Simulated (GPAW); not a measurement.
# A GW run on SrGaSiH (P3m1) in GPAW, with inputs changed

What do changed inputs do to GW on SrGaSiH (P3m1)?

Main program and level: GPAW 26.7.0; LDA and many-body steps on it, plane waves.

## (1) The starting structure

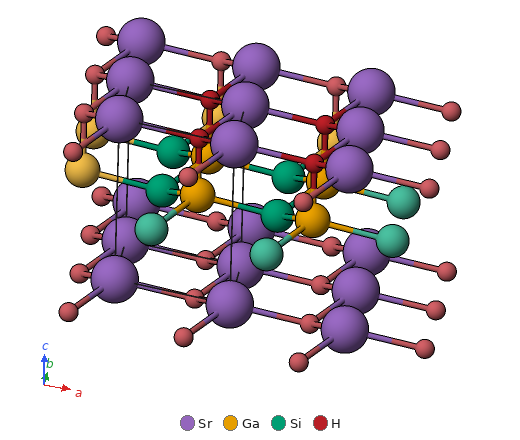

The cell as given, slightly off an axis (strontium purple, gallium orange, silicon teal, hydrogen red). 2×2×1 cells are drawn. Some periodic images of atoms are drawn too.

As a file:

```cif
data_structure
_symmetry_space_group_name_H-M 'P 1'
_symmetry_Int_Tables_number 1
_cell_length_a 4.1881
_cell_length_b 4.1881
_cell_length_c 5.0025
_cell_angle_alpha 90.000
_cell_angle_beta 90.000
_cell_angle_gamma 120.000
_cell_volume 75.99
loop_
_atom_site_label
_atom_site_type_symbol
_atom_site_fract_x
_atom_site_fract_y
_atom_site_fract_z
_atom_site_occupancy
Sr1 Sr 0.00000 0.00000 0.00000 1
Ga2 Ga 0.66667 0.33333 0.54940 1
Si3 Si 0.33333 0.66667 0.44440 1
H4 H 0.66667 0.33333 0.90310 1
```

The cell and positions come from the Crystallography Open Database and are kept as given unless a step says otherwise.

## (2) Base

This step: GPAW 26.7.0; G0W0 on LDA, plane waves, PAW.

G0W0 replaces the xc potential by the self-energy, built once from these orbitals. Only a window of levels is corrected, while the sums run over the empty bands that the input names.

File run.py:

```python
import json
import numpy as np
from gpaw.mpi import world
from gpaw.response.g0w0 import G0W0

gw = G0W0('full.gpw',
    filename='gw',
    kpts=[0, 1, 4],
    bands=(7, 11),
    ecut=39,
    nbands=42,
    integrate_gamma='WS',
    ppa=True)
gw.calculate()
res = {mode: {k: v for k, v in r.items() if k != 'sigma_eskwn'}
       for mode, r in gw.all_results.items()}

if world.rank == 0:
    with open('result.json', 'w') as f:
        json.dump(res, f, default=lambda x: x.tolist())
```

Command:

```console
$ mpirun -n 4 gpaw python run.py
```

Numbers of over 12 decimals in the logs are rounded to 6 here.

What it wrote:

```text
Using integrator: PointIntegrator
FrequencyGridDescriptor(from 0.000+0.000j to 0.000+27.211j eV, 2 points)
Nonperiodic BCs:  [False False False]
Using integrator: PointIntegrator
FrequencyGridDescriptor(from 0.000+0.000j to 0.000+27.211j eV, 2 points)
Nonperiodic BCs:  [False False False]
  ___  _ _ _
 |   || | | |
 | | || | | |
 |__ ||_____|
 |___|

BZ k-points: Symmetries present (total): 6

  [... matrices ...]
18 k-points: 3 x 3 x 2 Monkhorst-Pack grid + [0.000000,0.000000,1/4]
6 k-points in the irreducible part of the Brillouin zone
       k-points in crystal coordinates                weights
   0:     0.00000000    0.00000000    0.00000000          1/18
   1:     0.00000000    0.00000000    0.50000000          1/18
   2:     0.33333333    0.00000000    0.00000000          6/18
   3:     0.33333333    0.00000000    0.50000000          6/18
   4:     0.33333333    0.33333333    0.00000000          2/18
   5:     0.33333333    0.33333333    0.50000000          2/18

Distributing spins, k-points and bands (1 x 3 x 4) over 4 processes
Number of blocks: 1

Quasi particle states:
k-points (IBZ indices): [0, 1, 4]
Band range: (7, 11)
  [... matrices ...]
Computational parameters:
Plane wave cut-off: 39 eV
Number of bands: 42
Coulomb cutoff: None
Broadening: 0.1 eV

fxc modes: GW
Kernel: RPA
Using Godby-Needs plasmon-pole approximation:
  Fitting energy: i*E0, E0 = 1.000 Hartree
Summing all q:

Calculating screened Coulomb potential
No Coulomb truncation
FrequencyGridDescriptor(from 0.000+0.000j to 0.000+27.211j eV, 2 points)
Removing empty qpoint cache files...

Calculating chi0 body with:
    Ground state adapter containing:
    Number of spins: 1
    Number of kpoints: 18
    Number of irreducible kpoints: 6
    Number of completely occupied states: 9
    Number of partially occupied states: 9
    Occupied states memory: 2.373046875 M / cpu

    Linear response parametrization:
    q_c: [0.0, 0.0, 0.0]
    Number of frequency points: 2
    Planewave cutoff: 39.0
    Number of bands: 42
    Number of planewaves: 41
    Broadening (eta): 1e-06
    comm.size: 4
    kncomm.size: 4
    blockcomm.size: 1

    Memory estimate of potentially large arrays:
        chi0_wGG: 0.051300 M / cpu
Integrating chi0 body.

Symmetries of q_c:
    Direct symmetries (Uq -> q): 6
    Indirect symmetries (TUq -> q): 6
In total 12 allowed symmetries.

  [... matrices ...]
6 groups of equivalent kpoints. 66.666667% reduction.

Integral kind: response function
Integrating chi0 head and wings.

Symmetries of q_c:
    Direct symmetries (Uq -> q): 6
    Indirect symmetries (TUq -> q): 6
In total 12 allowed symmetries.

  [... matrices ...]
6 groups of equivalent kpoints. 66.666667% reduction.

Integral kind: response function wings

Calculating chi0 body with:
    Ground state adapter containing:
    Number of spins: 1
    Number of kpoints: 18
    Number of irreducible kpoints: 6
    Number of completely occupied states: 9
    Number of partially occupied states: 9
    Occupied states memory: 2.373046875 M / cpu

[... the further q-points ...]

Results:
f:      Occupation numbers
eps:     KS-eigenvalues [eV]
vxc:     KS vxc [eV]
exx:     Exact exchange [eV]
sigma:   Self-energies [eV]
dsigma:  Self-energy derivatives
Z:       Renormalization factors
qp:      QP-energies [eV]

k-point 0 (0): (0.000, 0.000, 0.000)                GW
band       f     eps     vxc     exx   sigma  dsigma       Z      qp
                                                                   GW
   7   1.000   4.769 -12.538 -13.732   1.641  -0.277   0.783   5.119
   8   1.000   4.769 -12.538 -13.732   1.642  -0.277   0.783   5.120
   9   0.000   6.269 -12.735  -8.346  -3.187  -0.275   0.784   7.212
  10   0.000   8.571 -11.745  -7.003  -3.701  -0.279   0.782   9.384

k-point 1 (1): (0.000, 0.000, 0.500)                GW
band       f     eps     vxc     exx   sigma  dsigma       Z      qp
                                                                   GW
   7   1.000   5.212 -13.005 -14.238   1.681  -0.276   0.783   5.563
   8   1.000   5.463 -11.711 -12.728   1.350  -0.279   0.782   5.723
[...]
k-point 2 (4): (0.333, 0.333, 0.000)                GW
band       f     eps     vxc     exx   sigma  dsigma       Z      qp
                                                                   GW
[...]
8   1.000   4.579 -11.366 -12.358   1.374  -0.290   0.775   4.875
   9   0.000   6.154 -11.035  -7.156  -2.995  -0.256   0.796   6.857
  10   0.000   7.926 -10.500  -5.759  -3.810  -0.261   0.793   8.664
```

Elapsed: 13 s, on 4 MPI ranks of AMD EPYC 7R43, shared host; peak memory 1.3 GiB.

This step gave:

| Property | Result |
| --- | --- |
| G0W0 gap on the points computed | 1.135 eV |
| least direct G0W0 gap on the computed points | 1.868 eV |
| Z at the valence top | 0.7816 |
| Z at the conduction bottom | 0.7960 |
| starting gap on the mesh | 0.6911 eV |
| k of the valence top | 0, 0, 0.5 |
| k of the conduction bottom | 0.3333, 0.3333, 0 |

The gap on the mesh goes from 0.69 eV to 1.13 eV, a correction of +0.44 eV.

## (3) More bands than the file holds

run.py, as its differences from that of step 2:

```diff
@@ -9,4 +9,4 @@
     bands=(7, 11),
-    ecut=39,
-    nbands=42,
+    ecut=52,
+    nbands=795,
     integrate_gamma='WS',
```

Command:

```console
$ mpirun -n 4 gpaw python run.py
```

What it wrote:

```text
Using integrator: PointIntegrator
FrequencyGridDescriptor(from 0.000+0.000j to 0.000+27.211j eV, 2 points)
Nonperiodic BCs:  [False False False]
Using integrator: PointIntegrator
FrequencyGridDescriptor(from 0.000+0.000j to 0.000+27.211j eV, 2 points)
Nonperiodic BCs:  [False False False]
  ___  _ _ _
 |   || | | |
 | | || | | |
 |__ ||_____|
 |___|

BZ k-points: Symmetries present (total): 6

  [... matrices ...]
18 k-points: 3 x 3 x 2 Monkhorst-Pack grid + [0.000000,0.000000,1/4]
6 k-points in the irreducible part of the Brillouin zone
       k-points in crystal coordinates                weights
   0:     0.00000000    0.00000000    0.00000000          1/18
   1:     0.00000000    0.00000000    0.50000000          1/18
   2:     0.33333333    0.00000000    0.00000000          6/18
   3:     0.33333333    0.00000000    0.50000000          6/18
   4:     0.33333333    0.33333333    0.00000000          2/18
   5:     0.33333333    0.33333333    0.50000000          2/18

Distributing spins, k-points and bands (1 x 3 x 4) over 4 processes
Number of blocks: 1

Quasi particle states:
k-points (IBZ indices): [0, 1, 4]
Band range: (7, 11)
  [... matrices ...]
Computational parameters:
Plane wave cut-off: 52 eV
Number of bands: 795
Coulomb cutoff: None
Broadening: 0.1 eV

fxc modes: GW
Kernel: RPA
Using Godby-Needs plasmon-pole approximation:
  Fitting energy: i*E0, E0 = 1.000 Hartree
Summing all q:

Calculating screened Coulomb potential
No Coulomb truncation
FrequencyGridDescriptor(from 0.000+0.000j to 0.000+27.211j eV, 2 points)
Removing empty qpoint cache files...

Calculating chi0 body with:
    Ground state adapter containing:
    Number of spins: 1
    Number of kpoints: 18
    Number of irreducible kpoints: 6
    Number of completely occupied states: 9
    Number of partially occupied states: 9
    Occupied states memory: 2.373046875 M / cpu

    Linear response parametrization:
    q_c: [0.0, 0.0, 0.0]
    Number of frequency points: 2
    Planewave cutoff: 52.0
    Number of bands: 795
    Number of planewaves: 71
    Broadening (eta): 1e-06
    comm.size: 4
    kncomm.size: 4
    blockcomm.size: 1

    Memory estimate of potentially large arrays:
        chi0_wGG: 0.153839 M / cpu
Integrating chi0 body.

Symmetries of q_c:
    Direct symmetries (Uq -> q): 6
    Indirect symmetries (TUq -> q): 6
In total 12 allowed symmetries.

  [... matrices ...]
6 groups of equivalent kpoints. 66.666667% reduction.

Integral kind: response function

--- the script ended with ---
AssertionError: Increase GS-nbands or decrease chi0-nbands!
```

Wall time 17 s (4 MPI ranks); peak memory 1.1 GiB.

The run stopped with an error after 17 s.

The program's words: AssertionError: Increase GS-nbands or decrease chi0-nbands!

The fault put into this input: more bands than the file holds.

## (4) Side by side

Times are wall times on 4 MPI ranks of AMD EPYC 7R43, shared host, good to a factor of about two.

```
 run   mesh  bands  screening cutoff (eV)  DFT gap (eV)  gap on the mesh (eV)  direct (eV)  time
base  3×3×2     42                     39         0.691                 1.135        1.868  13 s
```

## (5) What came out

| Item | Value |
| --- | --- |
| base | 1.135 eV |
| known limits | not at the basis limit; no spin-orbit coupling; coarse k mesh |

What this shows: Bands and cutoff are finite, so the gap is not at the basis limit. The miss can reach some tenths of an eV and take either sign; the mesh is an error of its own. These stock PAW sets were not made for GW; the filled d or f shell of Ga lies in the frozen core, which bears on start and correction. In the G0W0 run levels were corrected at 3 k points alone, so a gap called «on the mesh» is the least over those, and an edge elsewhere would be missed. A denser mesh or path gives a starting gap of 0.35 eV: the GW mesh misses a band edge, so its gaps are not the fundamental one. The 3×3×2 mesh is coarse for this cell, which bears on the long-range parts of exchange and screening. Mesh or cutoff lie under what a gap needs, so these runs test behaviour and cost; their gaps are not to be quoted. The many-body steps are scalar-relativistic: spin-orbit coupling is not in them.

[Paths, hosts, dates, memory and timing lines, banners, echoed tables and standing remarks are left out of the program output.]

[Logs are printed without paths, hosts, clocks, repeated set-up lines and the standing remarks that a program may print on its own settings, such as how far it seeks lower states.]

[Runs of the session that timed out or met a known fault of the program may be left out.]

[Hosts, paths, dates, database ids (printed as entryN), source tags and the programs' standing remarks are cut or masked in the printed files.]
